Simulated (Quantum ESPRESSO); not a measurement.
# Band structure of ZrSi₂

ZrSi₂ in the orthorhombic space group Cmcm, a = 3.706 Å, b = 14.735 Å and c = 3.672 Å. These bands were computed with PBE in Quantum ESPRESSO (a plane-wave cutoff of 544 eV and 10 × 10 × 10 k-points). Dots are the computed points. Zero is the Fermi level.

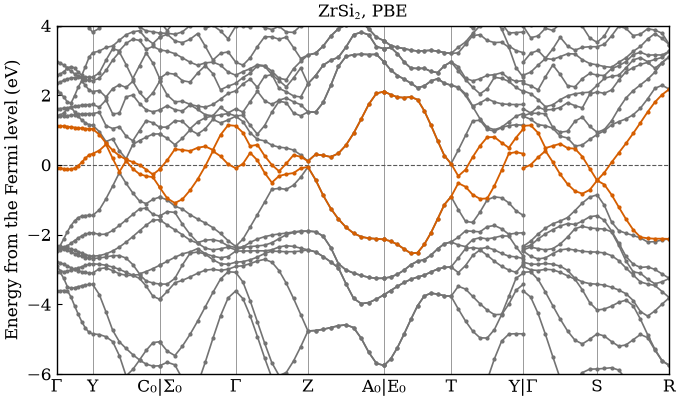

Two bands cross the Fermi level on these lines, so there is no gap. The lowest of them runs from −2.54 eV between E₀ and T (about 40 % of the way from E₀) to 0.59 eV between Y and C₀ (about 20 % of the way from Y). Another, higher up, runs from −0.45 eV at S to 2.17 eV at R.

Wall times in the study that this comes from, which may hold more runs than are used here (Quantum ESPRESSO's pw.x, PBE, ZrSi2, 6 atoms, cutoff 544.2 eV), all on 4 MPI ranks of Arm Neoverse V2, shared host:

| run | k-mesh | wall time |
| --- | --- | --- |
| SCF | 10×10×10 | 95 s |
| bands at fixed density | – | 52 s |

Each time is that of one step. Some steps read the files of earlier runs, which need not all be listed here.

[This study's Quantum ESPRESSO runs used version 7.5.]
